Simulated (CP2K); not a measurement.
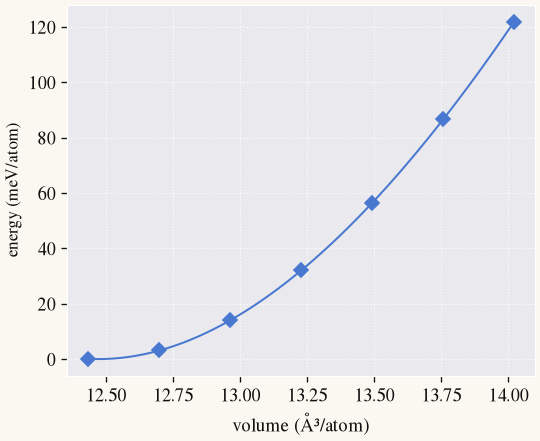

Plotted: energy against volume.

Computed with CP2K 2026.2: DFT in Gaussian orbitals with a plane-wave density, no spin polarisation; energies at scaled volumes of the given cell, shape and fractions fixed, counted from the fit's minimum, third-order Birch-Murnaghan fit. Level: LDA.

Question: For which of these solids was it computed?
A. ZrC, Fm-3m (No. 225)
B. MgSe, Fm-3m (No. 225)
C. In₂Au, Fm-3m (No. 225)

Answer: A, ZrC: energy from 0 meV/atom to 122 meV/atom, V0 12.47 Å³/atom, B0 248 GPa. The others give: MgSe, energy from 0.02 meV/atom to 15.55 meV/atom, V0 20.21 Å³/atom, B0 65.5 GPa; In₂Au, energy from 0.09 meV/atom to 24.00 meV/atom, V0 22.99 Å³/atom, B0 72.2 GPa.

For In₂Au, limits of the calculation: spin-orbit coupling left out, heavy elements.

For ZrC, limits of the calculation: the fit and the printed pressures don't fully agree, or the minimum lies near the end of the range.

Timing: 3 timed runs behind this (LDA equation of state; inputs of 2 to 3 atoms) took 2.8 to 21 min of wall time each, on one thread of various AMD EPYC, Arm Neoverse and Intel Xeon processors. The hosts were shared with other jobs.
